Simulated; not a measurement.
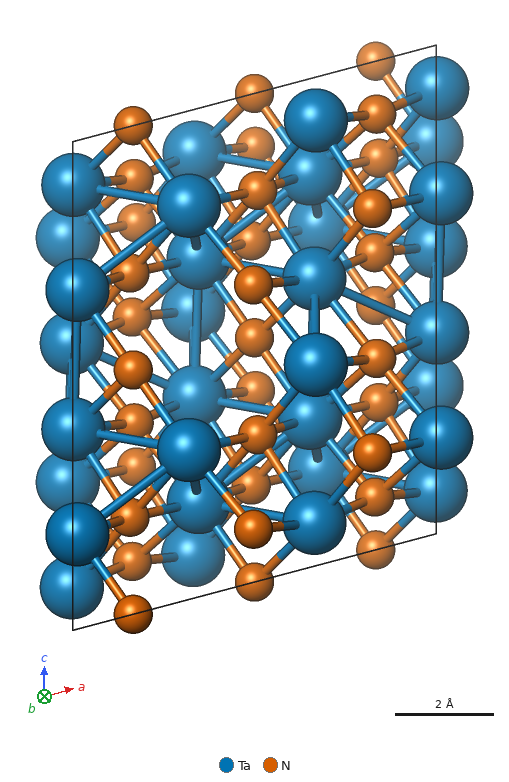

Figure 1. The input geometry (ball-and-stick view of the cell of the calculation, along the b axis). An atom can appear more than once, as a periodic image.

Run report: Ta$_{4}$N$_{5}$, single-point calculation (part 1 of 2)

The run: single-point calculation of Ta$_{4}$N$_{5}$ (I4/m, 54 atoms in the cell). Method and program: DFT PBE, scalar-relativistic, plane waves, PAW, no spin polarisation.

The structure derives from a Materials Project entry.

The program's output
```
Warning: the atoms were moved onto the symmetric positions of the space group found under crystal.symmetry.tolerance 1.0e-5 (fractional; no operation is sought that the atoms, as they stand in a round, miss by more than twice it, and no atom is moved by as much as it), and the run uses the moved positions. Before a round's move an operation carried an atom to 1.06e-5 Å from where it should land, the largest such distance. Atom 26 (counting from 0) moved farthest, by 5.31e-6 Å; the longest move in fractions of the cell, of whichever atom, is 0.07 of the tolerance, in 1 round. To run the atoms as typed, lower crystal.symmetry.tolerance until the operations that they miss are no longer found, or set crystal.symmetry.detect: false (a key that needs symmetry detection or time reversal refuses this as the deck is read). The positions used, in the order of the run's atom list: position: [0.346591, 0.5239936666666667, 0.194123]; position: [0.346591, 0.5239936666666667, 0.694123]; position: [0.6799243333333334, 0.857327, 0.194123]; position: [0.6799243333333334, 0.857327, 0.694123]; position: [0.013257666666666649, 0.1906603333333333, 0.194123]; position: [0.013257666666666649, 0.1906603333333333, 0.694123]; position: [0.664556, 0.2763096666666666, 0.088701]; position: [0.664556, 0.2763096666666666, 0.588701]; position: [0.9978893333333334, 0.609643, 0.088701]; position: [0.9978893333333334, 0.609643, 0.588701]; position: [0.33122266666666667, 0.9429763333333333, 0.088701]; position: [0.33122266666666667, 0.9429763333333333, 0.588701]; position: [0.6687773333333333, 0.05702366666666669, 0.411299]; position: [0.6687773333333333, 0.05702366666666669, 0.911299]; position: [0.002110666666666642, 0.390357, 0.411299]; position: [0.002110666666666642, 0.390357, 0.911299]; position: [0.335444, 0.7236903333333333, 0.411299]; position: [0.335444, 0.7236903333333333, 0.911299]; position: [0.9867423333333334, 0.8093396666666667, 0.305877]; position: [0.9867423333333334, 0.8093396666666667, 0.805877]; position: [0.3200756666666667, 0.142673, 0.305877]; position: [0.3200756666666667, 0.142673, 0.805877]; position: [0.653409, 0.47600633333333336, 0.305877]; position: [0.653409, 0.47600633333333336, 0.805877]; position: [0.5, 0.5, 0.0]; position: [0.5, 0.5, 0.5]; position: [0.8333333333333334, 0.8333333333333334, 0.0]; position: [0.8333333333333334, 0.8333333333333334, 0.5]; position: [0.16666666666666666, 0.16666666666666669, 0.0]; position: [0.16666666666666666, 0.16666666666666669, 0.5]; position: [0.16403533333333334, 0.7634626666666666, 0.108753]; position: [0.16403533333333334, 0.7634626666666666, 0.608753]; position: [0.4973686666666667, 0.096796, 0.108753]; position: [0.4973686666666667, 0.096796, 0.608753]; position: [0.830702, 0.4301293333333333, 0.108753]; position: [0.830702, 0.4301293333333333, 0.608753]; position: [0.5088486666666667, 0.29134233333333337, 0.299714]; position: [0.5088486666666667, 0.29134233333333337, 0.799714]; position: [0.842182, 0.6246756666666666, 0.299714]; position: [0.842182, 0.6246756666666666, 0.799714]; position: [0.17551533333333333, 0.958009, 0.299714]; position: [0.17551533333333333, 0.958009, 0.799714]; position: [0.8244846666666668, 0.041991, 0.200286]; position: [0.8244846666666668, 0.041991, 0.700286]; position: [0.157818, 0.3753243333333333, 0.200286]; position: [0.157818, 0.3753243333333333, 0.700286]; position: [0.49115133333333333, 0.7086576666666666, 0.200286]; position: [0.49115133333333333, 0.7086576666666666, 0.700286]; position: [0.169298, 0.5698706666666666, 0.391247]; position: [0.169298, 0.5698706666666666, 0.891247]; position: [0.5026313333333333, 0.903204, 0.391247]; position: [0.5026313333333333, 0.903204, 0.891247]; position: [0.8359646666666667, 0.23653733333333335, 0.391247]; position: [0.8359646666666667, 0.23653733333333335, 0.891247];
Engine: dft, aarch64-unknown-linux-gnu
Pseudopotentials: kind: paw
Pseudopotential: Ta, paw, valence charge 13, recommended cutoff 420 eV (normal), Ta.paw
Pseudopotential: N, paw, valence charge 5, recommended cutoff 420 eV (normal), N.paw
Functional definition: PBE
  parameter kappa = 0.804
  parameter beta = 0.06672455060314922
  exchange = pbe_x(kappa = kappa, mu = beta*pi^2/3)
  correlation = pbe_c(beta = beta)
Crystal: 54 atoms, lattice volume = 605.741 Å³
Basis set: ecut = 420 eV, 11849 PW (Γ), exchange–correlation on 108×108×144 points (8 copies of the dense FFT grid, shifted against one another)
Bands: 285, of which v1, the nominal top of the filled ones, is band 231 counted from 1 (230 counted from 0)
Symmetry: 12 space group operations
Space group: I4/m (ITA 87), of the structure as read, at distance tolerance 8.5e-5 Å
k-points: 4
Non-local potential: Ta, projectors of the file, l = 0: 3, l = 1: 2, l = 2: 2, l = 3: 1
Non-local potential: N, projectors of the file, l = 0: 2, l = 1: 2, l = 2: 1
PAW form: soft (Blöchl's): semilocal exchange-correlation on the pseudo side does not see the compensation charge
PAW one-centre angular grid: Ta, 590 points (default); XC on 64 Gauss nodes
PAW one-centre angular grid: N, 110 points (default); XC on 64 Gauss nodes
Initial density: superposition of atomic densities (neutral atoms: chi_scale 0, normalization atom), corrected by the library's trained network
Initial wavefunctions: pseudopotential atomic-orbital guess
Functional: x = pbe(κ = 0.804, μ = 0.2195149727645171), c = pbe(β = 0.06672455060314922)
SCF iter   1: F=—  HF=-249952.204872 eV  |F-HF|=—  |Δ(HF+E_count)|=         —  Δρ=8.20e-3  dr2=4.01e-1  ethr=1.77e-3  ⟨swp⟩=7.0  Hψ=4352  notcnv=0  defer=69
preconditioner: auto → LDOS  [metal: Δε(μ)=0.046 eV  Ē_g=9.572 eV  σ=0.050 eV  W_gap=0.48  n_scr=190 (ndim 8)  ℏωp=24.8 eV  f_vac=0.018  D(μ)=19.04/eV (n_scr^D=134)  β→1.0]
SCF iter   2: F=—  HF=-249952.194710 eV  |F-HF|=—  |Δ(HF+E_count)|=   1.02e-2  Δρ=6.35e-3  dr2=3.10e-1  ethr=8.67e-5  ⟨swp⟩=3.0  Hψ=1881  notcnv=0  defer=193
SCF iter   3: F=—  HF=-249952.148052 eV  |F-HF|=—  |Δ(HF+E_count)|=   4.67e-2  Δρ=3.20e-3  dr2=7.71e-2  ethr=6.70e-5  ⟨swp⟩=3.0  Hψ=1516  notcnv=0  defer=137
automatic band count: iteration 3 solves 271 bands in place of 285: the levels show a gap, and the empty bands left out lie too high to hold charge; the band table lists the bands solved (type scf.n_extra_bands for more)
SCF iter   4: F=—  HF=-249952.133494 eV  |F-HF|=—  |Δ(HF+E_count)|=   1.46e-2  Δρ=7.95e-4  dr2=4.88e-3  ethr=1.67e-5  ⟨swp⟩=4.0  Hψ=2238  notcnv=0  defer=191
automatic band count: iteration 4 solves 285 bands in place of 271: the levels no longer show a gap clear of their residuals, so the SCF keeps every band
SCF iter   5: F=—  HF=-249952.132707 eV  |F-HF|=—  |Δ(HF+E_count)|=   7.87e-4  Δρ=2.35e-4  dr2=3.42e-4  ethr=1.06e-6  ⟨swp⟩=2.0  Hψ=1655  notcnv=0  defer=193
SCF iter   6: F=—  HF=-249952.132639 eV  |F-HF|=—  |Δ(HF+E_count)|=   6.75e-5  Δρ=6.31e-5  dr2=2.82e-5  ethr=7.41e-8  ⟨swp⟩=2.0  Hψ=1476  notcnv=0  defer=193
SCF iter   7: F=—  HF=-249952.133991 eV  |F-HF|=—  |Δ(HF+E_count)|=   1.35e-3  Δρ=1.87e-5  dr2=1.55e-6  ethr=6.10e-9  ⟨swp⟩=2.2  Hψ=1466  notcnv=0  defer=193
SCF iter   8: F=—  HF=-249952.133991 eV  |F-HF|=—  |Δ(HF+E_count)|=   1.63e-9  Δρ=5.03e-6  dr2=1.40e-7  ethr=3.35e-10  ⟨swp⟩=2.5  Hψ=1511  notcnv=0  defer=193
SCF iter   9: F=-249952.133991 eV  HF=-249952.133991 eV  |F-HF|=3.73e-9  |Δ(HF+E_count)|=   3.29e-9  Δρ=1.28e-6  dr2=7.81e-9  ethr=2.16e-11  ⟨swp⟩=16.8  Hψ=7346  notcnv=0
SCF 1 converged in 9 iterations: F = -249952.133991 eV  dr2 = 7.81e-9
  greatest PAW one-centre occupation: 0.999 electrons in one spin orbital (limit 2), on the Ta atom at site 17 (counted from 0), in its partial waves of l = 0
```

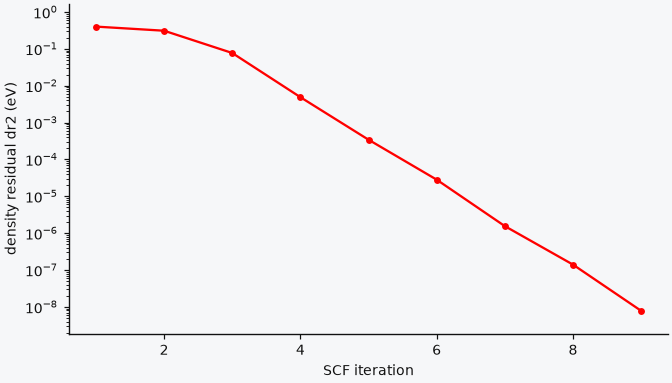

Figure 2. Convergence of the self-consistent field: density residual dr2 against the SCF iteration. The residual falls at every step.

```
SCF converged after 9 iterations
Free energy (F): -249952.133991 eV
Harris-Foulkes:  -249952.133991 eV  (|F-HF|=3.73e-9)
Internal energy: -249952.110615 eV  (E = F + TS)
E sigma→0 (E₀):  -249952.122303 eV
Entropy (-TS):   -0.023376 eV (-0.433 meV/atom)
Fermi energy:    18.092252 eV
--- Per-component energies (eV) ---
  E_band       = -2133.983773
  E_kinetic    = 12754.019694
  E_local      = -19543.244929  (includes V_loc(G=0)·N_el)
  E_nonlocal   = 1711.339294
  E_hartree    = 6731.899664
  E_xc         = -7071.210366
  E_vxc        = -7223.554008  (∫ρ·V_xc dr)
  E_paw        = -205344.160913  (= ΣΔE_a)
  E_vpaw       = -3296.350102  (= ΣTr[D̂ρ^β])
  E_aug_tail   = 0.006853  (compensation charges beyond the density's cutoff)
  E_ewald      = -39190.759912
  E_smearing   = -0.023376  (= −TS)
  E_closure    = -0.000000  (closes the sum)
  Σ components = -249952.133991   (vs F -249952.133991, Δ=0.00e0)
--- Forces (eV/Å), atoms counted from 1 ---
  atom   1  Ta    -0.30119045     0.29059771     0.04072818
  atom   2  Ta    -0.30119045     0.29059771     0.04072818
  atom   3  Ta    -0.30119045     0.29059771     0.04072818
  atom   4  Ta    -0.30119045     0.29059771     0.04072818
  atom   5  Ta    -0.30119045     0.29059771     0.04072818
  atom   6  Ta    -0.30119045     0.29059771     0.04072818
  atom   7  Ta    -0.00698421    -0.07269434     0.01197601
  atom   8  Ta    -0.00698421    -0.07269434     0.01197601
  atom   9  Ta    -0.00698421    -0.07269434     0.01197601
  atom  10  Ta    -0.00698421    -0.07269434     0.01197601
  atom  11  Ta    -0.00698421    -0.07269434     0.01197601
  atom  12  Ta    -0.00698421    -0.07269434     0.01197601
  atom  13  Ta     0.00698421     0.07269434    -0.01197601
  atom  14  Ta     0.00698421     0.07269434    -0.01197601
  atom  15  Ta     0.00698421     0.07269434    -0.01197601
  atom  16  Ta     0.00698421     0.07269434    -0.01197601
  atom  17  Ta     0.00698421     0.07269434    -0.01197601
  atom  18  Ta     0.00698421     0.07269434    -0.01197601
  atom  19  Ta     0.30119045    -0.29059771    -0.04072818
  atom  20  Ta     0.30119045    -0.29059771    -0.04072818
  atom  21  Ta     0.30119045    -0.29059771    -0.04072818
  atom  22  Ta     0.30119045    -0.29059771    -0.04072818
  atom  23  Ta     0.30119045    -0.29059771    -0.04072818
  atom  24  Ta     0.30119045    -0.29059771    -0.04072818
  atom  25  N     -0.00000000     0.00000000     0.00000000
  atom  26  N     -0.00000000     0.00000000     0.00000000
  atom  27  N      0.00000000     0.00000000    -0.00000000
  atom  28  N     -0.00000000     0.00000000    -0.00000000
  atom  29  N      0.00000000     0.00000000     0.00000000
  atom  30  N     -0.00000000     0.00000000    -0.00000000
  atom  31  N     -0.07839578     0.10080223     0.03500961
  atom  32  N     -0.07839578     0.10080223     0.03500961
  atom  33  N     -0.07839578     0.10080223     0.03500961
  atom  34  N     -0.07839578     0.10080223     0.03500961
  atom  35  N     -0.07839578     0.10080223     0.03500961
  atom  36  N     -0.07839578     0.10080223     0.03500961
  atom  37  N     -0.07575963     0.22210652    -0.02861144
  atom  38  N     -0.07575963     0.22210652    -0.02861144
  atom  39  N     -0.07575963     0.22210652    -0.02861144
  atom  40  N     -0.07575963     0.22210652    -0.02861144
  atom  41  N     -0.07575963     0.22210652    -0.02861144
  atom  42  N     -0.07575963     0.22210652    -0.02861144
  atom  43  N      0.07575963    -0.22210652     0.02861144
  atom  44  N      0.07575963    -0.22210652     0.02861144
  atom  45  N      0.07575963    -0.22210652     0.02861144
  atom  46  N      0.07575963    -0.22210652     0.02861144
  atom  47  N      0.07575963    -0.22210652     0.02861144
  atom  48  N      0.07575963    -0.22210652     0.02861144
  atom  49  N      0.07839578    -0.10080223    -0.03500961
  atom  50  N      0.07839578    -0.10080223    -0.03500961
  atom  51  N      0.07839578    -0.10080223    -0.03500961
  atom  52  N      0.07839578    -0.10080223    -0.03500961
  atom  53  N      0.07839578    -0.10080223    -0.03500961
  atom  54  N      0.07839578    -0.10080223    -0.03500961
  max |Σ_I F_I| component: 2.78e-17 eV/Å
--- Band table (eV) ---
  k-point 0: bands = ["-51.1342", "-51.1255", "-51.1135", "-51.1135", "-51.1119", "-51.1119", "-51.0983", "-51.0983", "-51.0978", "-51.0978", ... 75 levels left out ..., "-17.3593", "-17.3593", "-17.3519", "-17.3420", "-17.3360", "-17.3360", "-17.3238", "-17.3238", "-17.3100", "-17.3100", "-17.2853", "0.3254", "1.2383", "1.6693", "1.9334", "1.9334", "1.9383", "2.0507", "2.0507", "2.1126", "2.1763", "2.1938", "2.1938", "2.1977", "2.2519", "2.2519", "2.2639", "2.2639", "2.4116",
      "2.4116", "2.5635", "2.6114", "2.6114", "2.6450", "2.6450", "2.7345", "2.7491", "2.9029", "2.9029", "3.0169", "3.0169", "9.7316", "9.7316", "9.8564", "9.8564", "10.0593", "10.0593", "10.2468", "10.2468", "10.5387", "10.5387", "10.5658", "10.5658", "10.5719", "10.7760", "10.7760", "10.8110", "10.8467", "10.8671", "10.9768", "10.9768", "11.1794", "11.1794", "11.3209", "11.3875", "11.3875", "11.4742", "11.5938", "11.5938",
      "11.7216", "11.7216", "11.7742", "11.7837", "11.7837", "11.8031", "11.8551", "11.8551", "11.8812", "11.9708", "11.9708", "12.0083", "12.0083", "12.0738", "12.2126", "12.2126", "12.2718", "12.2718", "12.3671", "12.3902", "12.5156", "12.5156", "12.5433", "12.5483", "12.5603", "12.5862", "12.6641", "12.7719", "12.7719", "12.8403", "12.9385", "12.9464", "12.9464", "12.9868", "13.1160", "13.1160", "13.1187", "13.1187", "13.1212", "13.1687",
      "13.1860", "13.1860", "13.2264", "13.2264", "13.5567", "13.5567", "13.6952", "14.0518", "14.2163", "14.2163", "14.2358", "14.2358", "14.5013", "14.6787", "14.6851", "14.6851", "14.7284", "14.7284", "15.0270", "15.2885", "15.4301", "15.5312", "15.5433", "15.7838", "15.7838", "16.4730", "16.7467", "16.8113", "16.8890", "16.8890", "17.1250", "17.4955", "17.5032", "17.5032", "17.6734", "17.6734", "18.0123", "18.0123", "18.1165", "18.1165",
      "18.5534", "18.6457", "18.8164", "18.9436", "18.9436", "19.0697", "19.0697", "19.1512", "19.1562", "19.2037", "19.2052", "19.2052", "19.5180", "19.5673", "19.6892", "19.7244", "19.8611", "19.8668", "19.8668", "19.9426", "19.9426", "20.0243", "20.0243", "20.1404", "20.2409", "20.2409", "20.3308", "20.3308", "20.4390", "20.4390", "20.4482", "20.5499", "20.7214", "20.7214", "21.0282", "21.0282", "21.0667", "21.0667", "21.1100", "21.1100",
      "21.1984", "21.2052", "21.2403", "21.2403", "21.3307", "21.3307", "21.3794", "21.4049", "21.4050", "21.4532", "21.5090"]
```

The run behind this (54 atoms in its input) took 14 s (wall time) on 8 threads of Arm Neoverse V1, with a peak memory of 3.2 GiB. Command: `dft run input.yaml --threads 8 --pin off --max-ram 16384MiB --backend cpu --events-out ev --progress --plain --runs-dir out`. The host was shared, so the time is rough. The program was a development build.
